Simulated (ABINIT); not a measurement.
# A GW chain in ABINIT: CaS (Oldhamite), part 2 of 2

Aim: the G0W0 gap of CaS (Oldhamite) on PBE, step by step.

ABINIT 10.8.3; PBE and many-body steps on it, plane waves. Known limits of the many-body steps: not at the basis limit; coarse k mesh.

So far. Step 2 (Ground state): The gap is indirect, with the least direct gap 0.81 eV higher. Step 3 (Bands along the symmetry lines): The gap is 2.353 eV, as in the run before at this level.

The database entry behind the starting cell differs from later determinations by our own check (0.1 to 0.3 % short, probably kX units), so it need not match the best structure at ambient conditions.

### Step 4. Empty states on the mesh, 4×4×4 mesh, 120 bands

Level of this step: DFT, PBE, plane waves, norm-conserving pseudopotentials (ABINIT).

The sums over transitions need many empty states on a uniform mesh; this step solves for them.

Input file run.abi:

```
acell 3*1.0 Angstrom
rprim 
  -0.000000000000 2.843000000000 2.843000000000
  2.843000000000 -0.000000000000 2.843000000000
  2.843000000000 2.843000000000 -0.000000000000
ntypat 2
znucl 20 16
natom 2
typat 1 2
xred 
  0.000000000000 0.000000000000 0.000000000000
  0.500000000000 0.500000000000 0.500000000000
pp_dirpath "pseudos"
pseudos "Ca.upf, S.upf"
ecut 28
ngkpt 4 4 4
nshiftk 1
shiftk 0 0 0
kptopt 1
chksymbreak 0
irdden 1
istwfk *1
nband 120
prtvol 0
optdriver 6
gwr_task "HDIAGO"
paral_kgb 0
occopt 1
indata_prefix "in"
outdata_prefix "out"
tmpdata_prefix "tmp"
```

Command:

```bash
OMP_NUM_THREADS=1 mpirun -n 4 abinit run.abi > log
```

Numbers of over 12 decimals in the logs are rounded to 6 here.

The program printed:

```text
[banner, memory and clock lines left out]
.Version 10.8.3 of ABINIT. v10.8.2 released Aug 2026.

 Symmetries : space group Fm -3 m (#225); Bravais cF (face-center cubic)
[... echo of the input left out ...]
== DATASET  1 ==================================================================
-   mpi_nproc: 4, omp_nthreads: 1 (-1 if OMP is not activated)

--- !DatasetInfo
iteration_state: {dtset: 1, }
dimensions: {natom: 2, nkpt: 8, mband: 120, nsppol: 1, nspinor: 1, nspden: 1, mpw: 2209, }
cutoff_energies: {ecut:  28.0, pawecutdg:  -1.0, }
electrons: {nelect:   1.60000000E+01, charge:   0.00000000E+00, occopt:   1.00000000E+00, tsmear:   1.00000000E-02, }

.Using double precision arithmetic; gwpc =  8

- Reading GS density from: in_DEN

--- Pseudopotential description ------------------------------------------------
- Ca Generated using ONCVPSP code by D. R. Hamann
- 20.00000  10.00000  171031                  znucl, zion, pspdat
12 -101130 2 -1 1766                          pspcod,pspxc,lmax,lloc,mmax
     nproj     2     2     2
  pspatm : epsatm=   12.33471919
         --- l  ekb(1:nproj) -->
             0   10.063789    0.972391
             1    3.049878    0.471799
             2   -3.406671   -1.078890
 pspatm: atomic psp has been read  and splines computed

- S Generated using ONCVPSP code by D. R. Hamann
- 16.00000   6.00000  171031                  znucl, zion, pspdat
12 -101130 2 -1 1146                          pspcod,pspxc,lmax,lloc,mmax
     nproj     2     2     2
  pspatm : epsatm=    9.01821529
         --- l  ekb(1:nproj) -->
             0    6.763951    0.574108
             1    3.227080    0.887329
             2   -3.547662   -0.986524
 pspatm: atomic psp has been read  and splines computed

   3.41646952E+02                                ecore*ucvol(ha*bohr**3)

 Total charge density [el/Bohr^3]
)     Maximum=    7.5583E-01  at reduced coord.    0.0750    0.9000    0.9750
)     Minimum=    1.0309E-03  at reduced coord.    0.5000    0.5000    0.5000
   Integrated=    1.6000E+01

 === KS gaps after direct diagonalization ===
 Indirect band gap semiconductor
 Fundamental gap:     2.353 (eV)
   VBM:     4.216 (eV) at k: [ 0.0000E+00,  0.0000E+00,  0.0000E+00]
   CBM:     6.569 (eV) at k: [ 5.0000E-01,  5.0000E-01,  0.0000E+00]
 Direct gap:         3.162 (eV) at k: [ 5.0000E-01,  5.0000E-01,  0.0000E+00]

== END DATASET(S) ==============================================================

 -outvars: echo values of variables after computation  --------
           etotal      0.0000000000E+00
            nband         120
             nkpt           8
          spgroup         225
 [... the other variables as echoed above ...]

 Calculation completed.
```

Wall time 22 s (4 MPI ranks of Arm Neoverse V1, shared host); peak memory 1.3 GiB.

This step gave:

| Property | Result |
| --- | --- |
| gap | 2.353 eV |
| k of the valence top | 0, 0, 0 |
| k of the conduction bottom | 0.5, 0.5, 0 |
| least direct gap | 3.162 eV |
| k points computed | 8 |
| lowest point of the top converged band, above the valence top | 85.8463 eV |

On this mesh the gap is 2.353 eV.

### Step 5. Screening, 4×4×4 mesh, 112 bands, screening to 163.3 eV

The RPA dielectric matrix is built and inverted for each q.

This step: RPA screening on PBE, plane waves, norm-conserving pseudopotentials.

run.abi: that of step 4 with these lines changed.

```diff
@@ -20,10 +20,11 @@
 chksymbreak 0
-irdden 1
 istwfk *1
-nband 120
-prtvol 0
-optdriver 6
-gwr_task "HDIAGO"
-paral_kgb 0
 occopt 1
+irdwfk 1
+optdriver 3
+nband 112
+ecuteps 6
+inclvkb 2
+awtr 1
+symchi 1
 indata_prefix "in"
```

The program printed:

```text
.Version 10.8.3 of ABINIT. v10.8.2 released Aug 2026.

 Symmetries : space group Fm -3 m (#225); Bravais cF (face-center cubic)
[... echo of the input left out ...]
== DATASET  1 ==================================================================
-   mpi_nproc: 4, omp_nthreads: 1 (-1 if OMP is not activated)

--- !DatasetInfo
iteration_state: {dtset: 1, }
dimensions: {natom: 2, nkpt: 8, mband: 112, nsppol: 1, nspinor: 1, nspden: 1, mpw: 2209, }
cutoff_energies: {ecut:  28.0, pawecutdg:  -1.0, }
electrons: {nelect:   1.60000000E+01, charge:   0.00000000E+00, occopt:   1.00000000E+00, tsmear:   1.00000000E-02, }

 SCREENING: Calculation of the susceptibility and dielectric matrices

 Based on a program developped by R.W. Godby, V. Olevano, G. Onida, and L. Reining.
 Incorporated in ABINIT by V. Olevano, G.-M. Rignanese, and M. Torrent.
.Using double precision arithmetic ; gwpc =  8

[... cell and pseudopotentials left out ...]
--------------------------------------------------------------------------------

 ==== K-mesh for the wavefunctions ====
 Number of points in the irreducible wedge :     8
[... list of points left out ...]
 Together with 48 symmetry operations and time-reversal symmetry
 yields    64 points in the full Brillouin Zone.

 ==== Q-mesh for the screening function ====
 Number of points in the irreducible wedge :     8
[... list of points left out ...]
 Together with 48 symmetry operations and time-reversal symmetry
 yields    64 points in the full Brillouin Zone.

 setmesh: FFT mesh size selected  =    27x   27x   27
          total number of points  =        19683

 vcoul_init : cutoff-mode = AUXILIARY_FUNCTION
 q-points for optical limit:   1
     1)      0.000010    0.000020    0.000030

- screening: taking advantage of time-reversal symmetry
- Maximum band index for partially occupied states nbvw = 8
- Remaining bands to be divided among processors   nbcw = 104
- Number of bands treated by each node ~26

 Number of electrons calculated from density =   16.0000; Expected =   16.0000
 average of density, n =  0.051590
 r_s =    1.6664
 omega_plasma =   21.9097 [eV]

 calculating chi0 at frequencies [eV] :
  1    0.000000E+00    0.000000E+00
  2    0.000000E+00    2.190973E+01

--------------------------------------------------------------------------------
  q-point number  1        q = ( 0.000000, 0.000000, 0.000000) [r.l.u.]
--------------------------------------------------------------------------------
[... chi0 elements left out ...]
 For q-point:  0.000010 0.000020 0.000030
  dielectric constant =   5.0405
  dielectric constant without local fields =   5.9040

  Average fulfillment of the sum rule on Im[epsilon] for q-point    1 :     74.65  [%]
[... wings left out ...]
  q-point number  2        q = ( 0.250000, 0.000000, 0.000000) [r.l.u.]
--------------------------------------------------------------------------------
[... chi0 elements left out ...]
  Average fulfillment of the sum rule on Im[epsilon] for q-point    2 :     80.45  [%]

 [... 6 further q-points ...]
```

The job ended after 21 s (4 MPI ranks; peak memory 0.68 GiB).

Numbers from this step:

```
ε∞ with local fields, on this mesh, along the program's q direction : 5.040
the same without local fields                                       : 5.904
plasma frequency                                                    : 21.91 eV
plane waves in the screening matrix                                 : 229
```

Local fields lower ε∞ by 15 %. On a Γ-centred mesh this coarse the value itself is usually too large, while a short band sum pulls it down.

### Step 6. Self-energy, 4×4×4 mesh, 112 bands, screening to 163.3 eV

The self-energy is evaluated for the states that the input lists, and the levels follow from it, in one-shot runs by the linearised quasiparticle equation.

This step: G0W0 on PBE, plane waves, norm-conserving pseudopotentials.

run.abi: that of step 5 with these lines changed.

```diff
@@ -23,8 +23,17 @@
 irdwfk 1
-optdriver 3
+optdriver 4
 nband 112
+gwcalctyp 0
+ecutsigx 28
+symsigma 1
+nkptgw 2
+kptgw 
+  0.0000000000 0.0000000000 0.0000000000
+  0.5000000000 0.5000000000 0.0000000000
+bdgw 
+  6 11
+  7 10
 ecuteps 6
-inclvkb 2
-awtr 1
-symchi 1
+irdscr 1
+ppmodel 1
 indata_prefix "in"
```

The program printed:

```text
.Version 10.8.3 of ABINIT. v10.8.2 released Aug 2026.

 Symmetries : space group Fm -3 m (#225); Bravais cF (face-center cubic)
[... echo of the input left out ...]
== DATASET  1 ==================================================================
-   mpi_nproc: 4, omp_nthreads: 1 (-1 if OMP is not activated)

--- !DatasetInfo
iteration_state: {dtset: 1, }
dimensions: {natom: 2, nkpt: 8, mband: 112, nsppol: 1, nspinor: 1, nspden: 1, mpw: 2209, }
cutoff_energies: {ecut:  28.0, pawecutdg:  -1.0, }
electrons: {nelect:   1.60000000E+01, charge:   0.00000000E+00, occopt:   1.00000000E+00, tsmear:   1.00000000E-02, }

 SIGMA: Calculation of the GW corrections

 Based on a program developped by R.W. Godby, V. Olevano, G. Onida, and L. Reining.
 Incorporated in ABINIT by V. Olevano, G.-M. Rignanese, and M. Torrent.
.Using double precision arithmetic ; gwpc =  8

[... cell and pseudopotentials left out ...]
--------------------------------------------------------------------------------

 ==== K-mesh for the wavefunctions ====
 Number of points in the irreducible wedge :     8
[... list of points left out ...]
 Together with 48 symmetry operations and time-reversal symmetry
 yields    64 points in the full Brillouin Zone.

 ==== Q-mesh for screening function ====
 Number of points in the irreducible wedge :     8
[... list of points left out ...]
 Together with 48 symmetry operations and time-reversal symmetry
 yields    64 points in the full Brillouin Zone.

 vcoul_init : cutoff-mode = AUXILIARY_FUNCTION
 q-points for optical limit:   1
     1)      0.000010    0.000020    0.000030
 setmesh: FFT mesh size selected  =    40x   40x   40
          total number of points  =        64000

 Number of electrons calculated from density =   16.0000; Expected =   16.0000
 average of density, n =  0.051590
 r_s =    1.6664
 omega_plasma =   21.9097 [eV]

 === KS Band Gaps ===
  >>>> For spin  1
   Minimum direct gap =   3.1624 [eV], located at k-point      :   0.5000  0.5000  0.0000
   Fundamental gap    =   2.3533 [eV], Top of valence bands at :   0.0000  0.0000  0.0000
                                       Bottom of conduction at :   0.5000  0.5000  0.0000
 SIGMA fundamental parameters:
 PLASMON POLE MODEL  1
 number of plane-waves for SigmaX                 2133
 number of plane-waves for SigmaC and W            229
 number of plane-waves for wavefunctions          2133
 number of bands                                   112
 number of independent spin polarizations            1
 number of spinorial components                      1
 number of k-points in IBZ                           8
 number of q-points in IBZ                           8
 number of symmetry operations                      48
 number of k-points in BZ                           64
 number of q-points in BZ                           64
 number of frequencies for dSigma/dE                 9
 frequency step for dSigma/dE [eV]                0.25
 number of omega for Sigma on real axis              0
 max omega for Sigma on real axis  [eV]           0.00
 zcut for avoiding poles [eV]                     0.10

 EPSILON^-1 parameters (SCR file):
 dimension of the eps^-1 matrix on file            229
 dimension of the eps^-1 matrix used               229
 number of plane-waves for wavefunctions          2133
 number of bands                                   112
 number of q-points in IBZ                           8
 number of frequencies                               2
 number of real frequencies                          1
 number of imag frequencies                          1

 matrix elements of self-energy operator (all in [eV])

 Perturbative Calculation

--- !SelfEnergy_ee
iteration_state: {dtset: 1, }
kpoint     : [   0.000,    0.000,    0.000, ]
spin       : 1
KS_gap     :    4.163
QP_gap     :    6.542
Delta_QP_KS:    2.379
data: !SigmaeeData |
     Band     E0 <VxcDFT>   SigX SigC(E0)      Z dSigC/dE  Sig(E)    E-E0       E
        6   4.216 -13.125 -16.180   1.747   0.783  -0.277 -14.149  -1.024   3.191
        7   4.216 -13.125 -16.180   1.747   0.783  -0.277 -14.149  -1.024   3.191
        8   4.216 -13.125 -16.180   1.747   0.783  -0.277 -14.149  -1.024   3.191
        9   8.379 -12.199  -6.191  -4.335   0.810  -0.235 -10.844   1.354   9.733
       10   8.379 -12.199  -6.191  -4.335   0.810  -0.235 -10.844   1.354   9.733
       11   8.379 -12.199  -6.191  -4.335   0.810  -0.235 -10.844   1.354   9.733

--- !SelfEnergy_ee
iteration_state: {dtset: 1, }
kpoint     : [   0.500,    0.500,    0.000, ]
spin       : 1
KS_gap     :    3.162
QP_gap     :    5.121
Delta_QP_KS:    1.959
data: !SigmaeeData |
     Band     E0 <VxcDFT>   SigX SigC(E0)      Z dSigC/dE  Sig(E)    E-E0       E
        7   3.407 -12.649 -16.057   1.975   0.781  -0.281 -13.768  -1.119   2.288
        8   3.407 -12.649 -16.057   1.975   0.781  -0.281 -13.768  -1.119   2.288
        9   6.569 -10.200  -5.414  -3.760   0.819  -0.221  -9.360   0.840   7.409
       10   9.816 -15.059  -8.130  -4.532   0.803  -0.245 -13.134   1.925  11.741

== END DATASET(S) ==============================================================
================================================================================

 -outvars: echo values of variables after computation  --------
           etotal      0.0000000000E+00
            nband         112
             nkpt           8
          spgroup         225
 [... the other variables as echoed above ...]

 Calculation completed.
```

Elapsed: 10 s, on 4 MPI ranks; peak memory 0.73 GiB; 41 s of CPU time.

This step gave:

```yaml
g0w0_gap_on_the_points_computed: 4.218 eV
starting_gap_on_the_mesh: 2.353 eV
k_of_the_valence_top: 0, 0, 0
k_of_the_conduction_bottom: 0.5, 0.5, 0
z_at_the_valence_top: 0.783
z_at_the_conduction_bottom: 0.819
least_direct_g0w0_gap_on_the_computed_points: 5.121 eV
```

The gap on the mesh goes from 2.35 eV to 4.22 eV, a correction of +1.86 eV.

Limits: finite bands, cutoff and mesh; coarse k mesh. v1 is the top filled band, c1 the lowest empty one. The levels before and after the correction (eV, zero at the valence-band top of each column):

|  | conduction bottom | valence top |
| --- | --- | --- |
| Kohn-Sham | 2.35 | 0.00 |
| G0W0 | 4.22 | 0.00 |

```
                       level  energy (eV)
Kohn-Sham            Γ v3-v1        0.000
Kohn-Sham            Γ c1-c3        4.163
Kohn-Sham  (0.5 0.5 0) v2-v1       -0.809
Kohn-Sham     (0.5 0.5 0) c1        2.353
Kohn-Sham     (0.5 0.5 0) c2        5.600
     G0W0            Γ v3-v1        0.000
     G0W0            Γ c1-c3        6.542
     G0W0  (0.5 0.5 0) v2-v1       -0.903
     G0W0     (0.5 0.5 0) c1        4.218
     G0W0     (0.5 0.5 0) c2        8.550
```

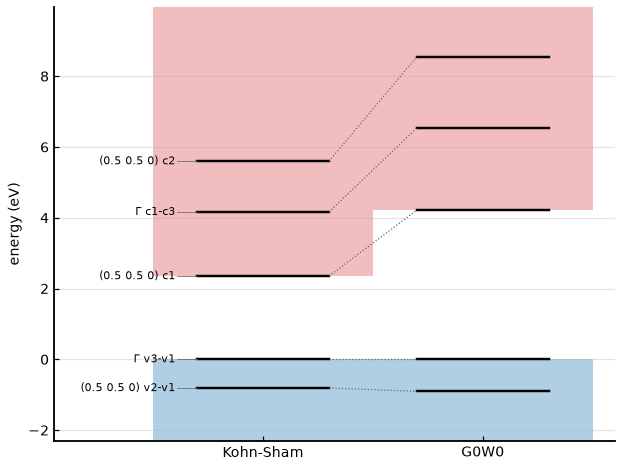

Levels before and after the correction. Shaded: valence and conduction bands.

### Step 7. Where the time went

Times are wall times on 4 MPI ranks of Arm Neoverse V1, shared host, good to a factor of about two.

| step | time | share | memory (GiB) |
| --- | --- | --- | --- |
| ground state | 6.7 s | 9 % | 0.28 |
| bands along the symmetry lines | 13 s | 17 % | 0.26 |
| empty states on the mesh | 22 s | 30 % | 1.3 |
| screening | 21 s | 29 % | 0.68 |
| self-energy | 10 s | 14 % | 0.73 |

### Step 8. What came out

| Item | Value |
| --- | --- |
| PBE gap | 2.35 eV, indirect |
| G0W0 gap on the mesh | 4.22 eV |
| GW settings | 4×4×4 mesh, 112 bands, screening to 163.3 eV, Godby-Needs plasmon pole |
| known limits | not at the basis limit; coarse k mesh |

**Reading.** G0W0 moves the gap on the mesh from 2.35 eV to 4.22 eV (+1.86 eV), with Z of 0.78 and 0.82 at the edges. Local fields lower the RPA ε∞ on this mesh from 5.90 to 5.04; a Γ-centred mesh this coarse tends to raise both, most where the direct gap is narrow, while a short band sum lowers them. Only 2 of the mesh's irreducible points were corrected, so a valley elsewhere could overtake. Bands and cutoff are finite, so the gap is not at the basis limit. The miss can reach some tenths of an eV and take either sign; the mesh is an error of its own. In the G0W0 run levels were corrected at 2 k points alone, so a gap called «on the mesh» is the least over those, and an edge elsewhere would be missed. The 4×4×4 mesh is coarse for this cell, which bears on the long-range parts of exchange and screening.

[Paths, hosts, dates, memory and timing lines, banners, echoed tables and standing remarks are left out of the program output.]

[Logs are printed without paths, hosts, clocks, repeated set-up lines and the standing remarks that a program may print on its own settings, such as how far it seeks lower states.]

[Runs of the session that timed out or met a known fault of the program may be left out.]

[Hosts, paths, dates, database ids (printed as entryN), source tags and the programs' standing remarks are cut or masked in the printed files.]

[G0W0 gaps are taken among the corrected bands and points alone; a level outside them can change the order at an edge.]

[Where the unnamed code stands beside ABINIT at settings called matched, ABINIT's density can come from a denser mesh and the files from another edition; pairs whose starting gaps differed by over 0.03 eV were left out, so agreement reads better than it is.]
